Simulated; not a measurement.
# The substitutional impurity Pt_Li in LiF (Fm-3m) at charge 0, part 2 of 2

How does the lattice of LiF (Fm-3m) respond to Pt_Li at charge 0, and which states lie at the filling edge? The model is a cell of 54 host atoms with 1 Li taken out and 1 Pt put in.

Plane-wave PAW DFT, PBEsol; relaxation and single points of a defect supercell.

So far: The starting structure; Relaxing the atoms, PBEsol.

## Step 2: Relaxing the atoms, PBEsol (continued)

Level of this step: plane-wave PAW DFT, PBEsol; relaxation of all atoms of a defect supercell; PAW set soft_1.

Step by step:

```csv
step,energy less that of the first step (eV),largest force component (eV/Å)
1,0.0000,6.1926
2,-3.4132,1.9548
3,-4.0593,0.2063
4,-4.1366,0.2770
5,-4.1318,0.2375
6,-4.1666,0.1709
7,-4.1724,0.0431
8,-4.1731,0.0091
```

Relaxation step 5 was tried and not accepted.

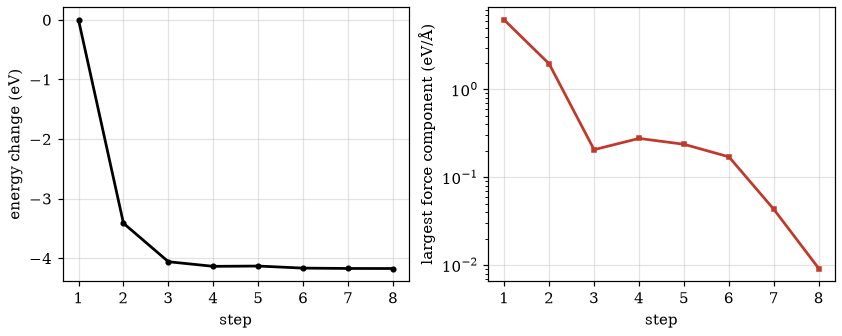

Energy and largest force along the relaxation.

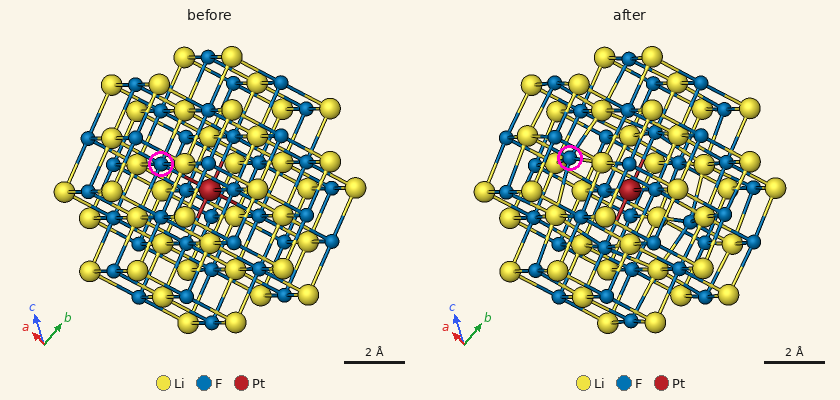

Before and after: the atoms that start within 5 Å of the centre. F46, which moves most, is ringed if it is among them.

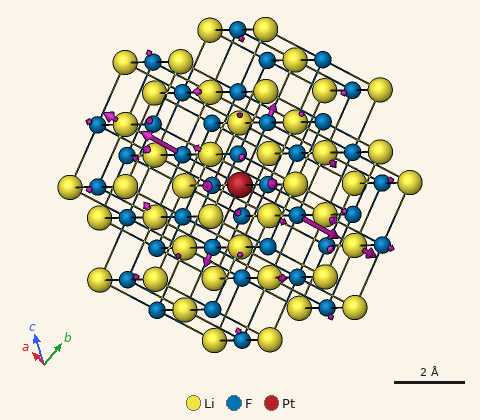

Displacements in the relaxation from the typed sites near the centre, exaggerated, the mean shift taken out; the longest in the cell stands for 0.47 Å.

The atoms that moved most (Å, from the sites as typed, ahead of the random displacement, the mean shift of all atoms taken out):

| atom | dx | dy | dz | length |
| --- | --- | --- | --- | --- |
| F46 | 0.008 | 0.467 | 0.008 | 0.467 |
| F32 | -0.007 | -0.466 | -0.008 | 0.466 |
| Li11 | 0.001 | 0.179 | 0.001 | 0.179 |
| Li19 | -0.001 | -0.178 | -0.001 | 0.178 |
| F44 | -0.153 | -0.009 | -0.003 | 0.154 |
| F34 | 0.153 | 0.008 | 0.003 | 0.153 |
| F50 | 0.003 | 0.008 | 0.150 | 0.151 |
| F28 | -0.003 | -0.009 | -0.150 | 0.150 |

The largest force component ends at 0.0091 eV/Å, within the tolerance of 0.02 eV/Å. The energy fell by 4.17 eV, counted from the randomly displaced start.

Neighbours of Pt51 at the end:

| atom | distance (Å) |
| --- | --- |
| F50 | 2.153 |
| F28 | 2.154 |
| F44 | 2.156 |
| F34 | 2.156 |
| F46 | 2.469 |
| F32 | 2.470 |
| Li9 | 2.868 |
| Li47 | 2.868 |
| Li37 | 2.868 |
| Li21 | 2.869 |
| Li49 | 2.871 |
| Li15 | 2.871 |
| Li53 | 2.871 |
| Li33 | 2.871 |
| Li13 | 2.884 |
| Li35 | 2.885 |

## Step 3: Levels and charges at this geometry

Defect states can disperse in a cell of this size, so the energy is taken again at a 2×2×2 shifted mesh, on the relaxed structure. This run also reports how far each state near the gap is spread, and the spin density at the nuclei.

The sampling is now a 2×2×2 shifted mesh.

Input file q0_M1.point/input.yaml:

```yaml
crystal:
  checkpoint: "../q0_M1.relax.run"
  host: checkpoint
basis:
  ecutwfc: 420
  xc_grid: 2
hamiltonian:
  xc: pbesol
  pseudopotentials: { kind: paw, paw: { folder: soft_1 }, xc_functional: pbe }
kpoints:
  mp_grid: { grid: [2, 2, 2], shift: [0.5, 0.5, 0.5] }
magnetization:
  spin_polarized: true
  initial_magnetization: 1
  spin_locking: { lock_magnetization: hard }
scf:
  occupations: { method: fermi_dirac, width: 0.01 }
  max_iter: 100
output:
  forces: true
  eigenvalues: true
  charged_corrections:
    epsilon: 2.09
    static_epsilon: 9.46
    defect_position: [0.666667, 0.666667, 0.333333]
  eigenstates: { localisation: true }
  populations: true
  efg: {}
checkpoint:
  read: "../q0_M1.relax.run"
  write: "../q0_M1.point.run"
  compress: false
  write_wavefunctions: false
  write_every: 100000
```

On the command line:

```bash
$ dft run input.yaml --threads 4 --pin off --max-ram 7536MiB --backend cpu --events-out ev --progress --plain --runs-dir out
```

Numbers of over 12 decimals in the logs are rounded to 6 here.

The log of the run:

```text
[...]
crystal.checkpoint: the structure is that of <dir>, a `relax` run, at its step 8: its result, under pbesol at a charge of 0 e; 54 atoms read, 0 with a starting moment; crystal.structure_sha256 for this input is
Pt: output.efg is read without spin–orbit coupling, which moves field gradients at and beside such atoms by some per cent and up to a factor of two; PAW files take it under magnetization.noncollinear and magnetization.spin_orbit
[...]
Crystal: 54 atoms, lattice volume = 434.138 Å³
Basis set: ecut = 420 eV, 8441 PW (Γ), exchange–correlation on 120×120×120 points (8 copies of the dense FFT grid, shifted against one another)
Bands: 197, of which v1, the nominal top of the filled ones, is band 143 counted from 1 (142 counted from 0)
Symmetry: 1 space group operations
[...]
k-points: 4 of 8 (time reversal used)
[...]
Stability of the state it starts from, as read at its close in the collinear treatment: not read negative (Ritz values of 1 − χ₀K, real part plus size of imaginary part, from 1.1 to 1.6, by its mixing steps under no symmetry); [...]
Starting moments: Σ|m| = 1 μB on 54 of 54 sites; this step starts from the density that it was given
[...]
iter 1 solved again at ethr=7.60e-7 eV; its pass at ethr=3.10e-3 eV (dr2=2.16e-3 eV) is discarded
[...]
SCF iter   6: F=-39350.121923 eV  HF=-39350.121923 eV  |F-HF|=4.82e-9  |Δ(HF+E_count)|=   1.93e-7  Δρ=1.36e-6 (↑1.34e-6 ↓1.36e-6)  dr2=2.05e-8  dr2_m=2.90e-10  M=1.000 μB ∫|m|=1.128 μB  ethr=3.51e-11  ⟨swp⟩=15.1  Hψ=7722  notcnv=0
SCF 1 converged in 6 iterations: F = -39350.121923 eV  dr2 = 2.05e-8
[...]
SCF converged after 6 iterations
[...]
Magnetization: 1.0000 μB (143.0000 up, 142.0000 down)
Absolute magnetization: 1.1291 μB (∫|ρ↑−ρ↓|, with the PAW one-centre terms)
[...]
Per-site moments (μB) at R_I (Å): [(0.00138865, 0.766946), (0.000276421, 0.804949), (-7.231471971861488e-6, 0.823747), [... 51 left out ...]
Free energy (F): -39350.121923 eV
[...]
Internal energy: -39350.121923 eV  (E = F + TS)
E sigma→0 (E₀):  -39350.121923 eV
Fermi energy:    6.834349 (↑ 7.361960, ↓ 6.834349) eV
[...]
--- Forces (eV/Å), atoms counted from 1 ---
  atom   1  Li     0.00079998    -0.00053150     0.00483171
  atom   2  F     -0.00758238    -0.00575153     0.00070578
  [... 18 atoms left out ...]
  atom  21  Li     0.00050782     0.00618921    -0.00017391
  [... 6 atoms left out ...]
  atom  28  F      0.00474993     0.02021328    -0.01891433
  [... 3 atoms left out ...]
  atom  32  F      0.02130198     0.03391613     0.02247707
  [... 1 atom left out ...]
  atom  34  F      0.01362534    -0.01612036    -0.00379718
  [... 2 atoms left out ...]
  atom  37  Li    -0.00012999     0.00380058    -0.00015653
  [... 6 atoms left out ...]
  atom  44  F     -0.01110155     0.01976147     0.00505280
  [... 1 atom left out ...]
  atom  46  F     -0.02250113    -0.03507119    -0.02268120
  [... 2 atoms left out ...]
  atom  49  Li    -0.00219465     0.00142788     0.00015053
  atom  50  F     -0.00555201    -0.01674575     0.01826035
  atom  51  Pt    -0.00122050    -0.00299458    -0.00030140
  [... 3 atoms left out ...]
  max |Σ_I F_I| component: 1.46e-7 eV/Å
--- PAW observables at the nuclei: V_zz in 10²¹ V/m², potentials from the cell's mean, atoms counted from 1 ---
  [... 40 lines on atoms farther from the defect left out ...]
  atom  21  Li V_zz =    +0.060860   η = 0.9745   by run symmetry: allowed
            electrostatic potential = -167.588944 V   contact ρ = 92.997188 e/Å³   contact ρ_s (e/Å³): all electrons -0.001602, valence -0.001600
  [... 12 lines on atoms farther from the defect left out ...]
  atom  28  F  V_zz =    +7.787065   η = 0.1145   by run symmetry: allowed
[...]
atom  32  F  V_zz =    -1.048359   η = 0.0115   by run symmetry: allowed
[...]
atom  34  F  V_zz =    +7.718413   η = 0.1170   by run symmetry: allowed
[...]
atom  37  Li V_zz =    +0.061086   η = 0.9611   by run symmetry: allowed
[...]
atom  44  F  V_zz =    +7.723082   η = 0.1172   by run symmetry: allowed
[...]
atom  46  F  V_zz =    -1.041271   η = 0.0115   by run symmetry: allowed
[...]
atom  49  Li V_zz =    -0.065065   η = 0.8883   by run symmetry: allowed
[...]
atom  50  F  V_zz =    +7.789980   η = 0.1142   by run symmetry: allowed
[...]
atom  51  Pt V_zz =   -38.292586   η = 0.0006   by run symmetry: allowed
[...]
--- Band table (eV; the first three rows and the last of 8) ---
[...]
[... further k-points left out ...]
--- Löwdin populations: 54 sites ---
  site symbol       q [e]    m [muB]
     0     Li      2.2202     0.0007
     1      F      7.7201     0.0002
  [... 18 atoms left out ...]
    20     Li      2.2285    -0.0007
  [... 6 atoms left out ...]
    27      F      7.6287     0.0559
  [... 3 atoms left out ...]
    31      F      7.7146    -0.0048
  [... 1 atom left out ...]
    33      F      7.6294     0.0565
  [... 2 atoms left out ...]
    36     Li      2.2285    -0.0007
  [... 6 atoms left out ...]
    43      F      7.6294     0.0565
  [... 1 atom left out ...]
    45      F      7.7145    -0.0048
  [... 2 atoms left out ...]
    48     Li      2.2285    -0.0007
    49      F      7.6287     0.0559
    50     Pt     17.5090     0.7866
  [... 3 atoms left out ...]
  spilling = 0.005698 (of n_electrons = 285.000000)
```

Run time: 55 s. Hardware: 4 threads of Arm Neoverse V1, shared host; peak memory 2.1 GiB; 3.4 min of CPU time.

In the SCF lines HF is the Harris–Foulkes energy and dr2 the Hartree energy of the density residual, in eV; the loop may stop once dr2 is under the threshold and the program's other checks hold. Hψ counts applications of the Hamiltonian.

Under PBEsol at a 2×2×2 shifted mesh the largest force component on this structure is 0.04 eV/Å.

From eigenstates.tsv, first k-point; energies on the run's zero. The participation number counts the atoms that a state is spread over, of 54; bands count from 0.

```
spin  band  energy (eV)  occupation  participation  largest share on  share
down   136        1.823        1.00           18.3               F32   0.12
down   137        1.837        1.00           11.8               F46   0.18
down   138        4.882        1.00            1.7              Pt51   0.77
down   139        5.096        1.00            1.6              Pt51   0.80
down   140        5.098        1.00            1.6              Pt51   0.80
down   141        6.360        1.00            1.8              Pt51   0.72
down   142        7.322        0.00            1.9              Pt51   0.71
down   143        8.749        0.00            6.8              Pt51   0.34
down   144       11.469        0.00           50.3                F6   0.04
down   145       11.856        0.00           24.1              Pt51   0.12
down   146       12.007        0.00           30.5              Pt51   0.09
  up   137        1.837        1.00           11.4               F46   0.18
  up   138        4.604        1.00            1.7              Pt51   0.77
  up   139        4.794        1.00            1.6              Pt51   0.80
  up   140        4.797        1.00            1.6              Pt51   0.80
  up   141        6.114        1.00            1.8              Pt51   0.73
  up   142        6.195        1.00            2.1              Pt51   0.68
  up   143        8.521        0.00            7.0              Pt51   0.33
  up   144       11.459        0.00           50.5                F6   0.04
  up   145       11.864        0.00           24.6              Pt51   0.12
  up   146       11.994        0.00           29.3              Pt51   0.09
  up   147       12.089        0.00           25.9              Pt51   0.10
```

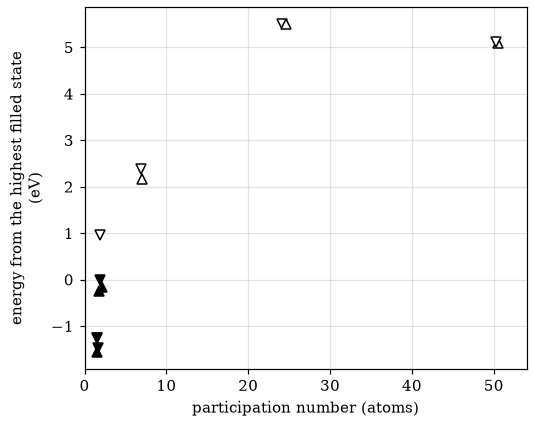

States next to the filling edge at the first k-point: energy against spread. Filled marks are occupied, open marks empty; triangles up and down are the spins.

Under PBEsol at the first k-point of a 2×2×2 shifted mesh, the highest filled state is spin down, spread over 2 of 54 atoms, and the lowest empty one, 0.96 eV above it, is spin down, spread over 2 of 54 atoms.

Löwdin populations of the atoms near the centre, and their excess over far atoms of the same element, which can also hold differences between inequivalent host sites (the log counts sites from 0):

```csv
atom,distance from the centre (Å),electrons,excess
Pt51,0.00,17.509,-
F28,2.15,7.629,-0.092
F50,2.15,7.629,-0.092
F34,2.16,7.629,-0.091
F44,2.16,7.629,-0.091
F32,2.47,7.715,-0.006
F46,2.47,7.715,-0.006
Li37,2.87,2.228,0.008
```

The largest moments in the atoms' spheres: Pt51 0.67, F34 0.05, F44 0.05, F28 0.05, F50 0.05, F46 -0.01 μB.

Isotropic hyperfine couplings from the contact spin densities (Fermi contact term with core polarisation, no dipolar part), the largest:

```csv
atom,isotope,distance from the centre (Å),contact spin density (e/Å³),A (MHz)
Pt51,195Pt,0.00,-18.3,-2648.6
F34,19F,2.16,0.675,421.1
F44,19F,2.16,0.675,420.9
F28,19F,2.15,0.665,414.5
F50,19F,2.15,0.664,414.3
F46,19F,2.47,-0.110,-68.4
F32,19F,2.47,-0.110,-68.3
F38,19F,4.47,0.00574,3.6
F22,19F,4.48,0.00571,3.6
F18,19F,4.48,0.00542,3.4
```

From the caveats of place-levels on the PBEsol run of this state at a 2×2×2 shifted mesh, each cut to its opening words:

- charge 0 (1 μB): its alignment with the host at atomic sites is doubtful: the cell is too small to show whether the defect's potential has decayed: take a larger one

## Step 4: Outcome

```json
{
 "charge": "0",
 "total moment": "1.00 μB, locked in the input",
 "energy gained in the first finished relaxation of this state as set up": "4.17 eV, from the randomly displaced start",
 "largest displacement from the ideal sites": "0.47 Å",
 "neighbours of Pt51": "F 2.15, F 2.15, F 2.16, F 2.16, F 2.47, F 2.47 Å",
 "move of Pt51 off its site": "0.00 Å",
 "highest filled state at the first k-point": "spin down, spread over 2 of 54 atoms",
 "lowest empty state at the first k-point": "0.96 eV above it, spin down, spread over 2 of 54 atoms",
 "largest moment in an atom's sphere": "0.67 μB on Pt51",
 "largest contact hyperfine coupling": "-2649 MHz (195Pt, Pt51)"
}
```

What this shows: At charge 0 the cell relaxes by 4.17 eV from its start (a figure that depends in part on that start) in its first finished relaxation; after the last one (PBEsol) atoms stand up to 0.47 Å from the ideal sites; at the first k-point the highest filled state is spread over 2 of 54 atoms and the lowest empty one lies 0.96 eV above it. place-levels (PBEsol) holds charge 0 at 1 μB, and puts (+1/0) at 4.19 eV and (0/−1) at 5.58 eV above the valence top, with a gap of 9.06 eV. The energy fell by 4.173 eV from the randomly displaced start; against the sites as typed, F46 ends farthest off, by 0.47 Å, once the mean shift is taken out. Keep in mind: the images are only 8.5 Å apart; PBEsol makes the gap too small and tends to spread out bound carriers; spin–orbit coupling, which can matter with heavy atoms, is left out.

[Logs are printed without paths, hosts, clocks, repeated set-up lines and the standing remarks that a program may print on its own settings, such as how far it seeks lower states.]

[Hosts, paths, dates, database ids (printed as entryN), source tags and the programs' standing remarks are cut or masked in the printed files.]

[A defect's name tells the site on which it was built; relaxed atoms can leave that site.]

[For some hosts the program warned that the k-mesh of the response run may be too coarse for force constants and the static dielectric constant; such warnings are not shown here.]
